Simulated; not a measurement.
# NaH: thermal expansion from first principles

NaH in the cubic space group Fm3̄m, with a = 4.794 Å. Computed with r²SCAN phonons in the quasi-harmonic approximation.

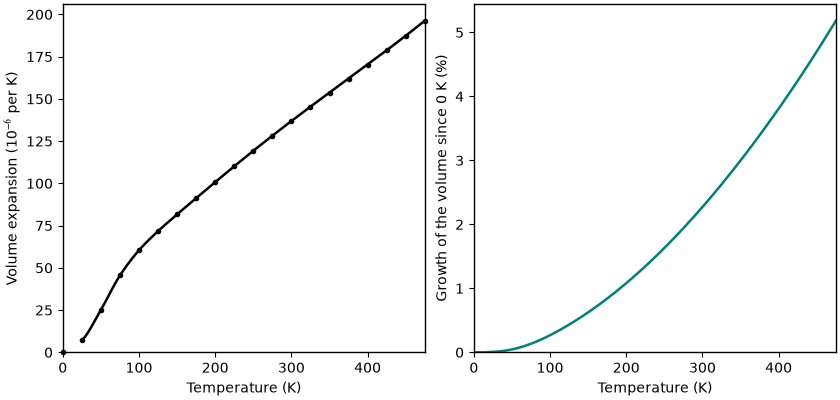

At 300 K the volume grows by 136.9 × 10⁻⁶ per kelvin, which is 45.6 × 10⁻⁶ for a length. From 0 to 475 K the volume grows by 5.18 % in all. These are quasi-harmonic values: phonons at several volumes, no other anharmonic effects.

Measured cost of this study's runs, whether or not they are used above (unnamed code, r2SCAN, NaH, 2 atoms), all on 4 threads of Arm Neoverse V2, shared host:

| run | k-mesh | cutoff | q-mesh | runs | wall time |
| --- | --- | --- | --- | --- | --- |
| SCF | 6×6×6 | 500 eV | – | 1 | 3.4 s |
| cell relaxation | 8×8×8 | 500 eV | – | 2 | 1 to 1.9 s each |
| DFPT phonons and thermal expansion | 8×8×8 | 580 eV | 4×4×4 | 1 | 24 min |
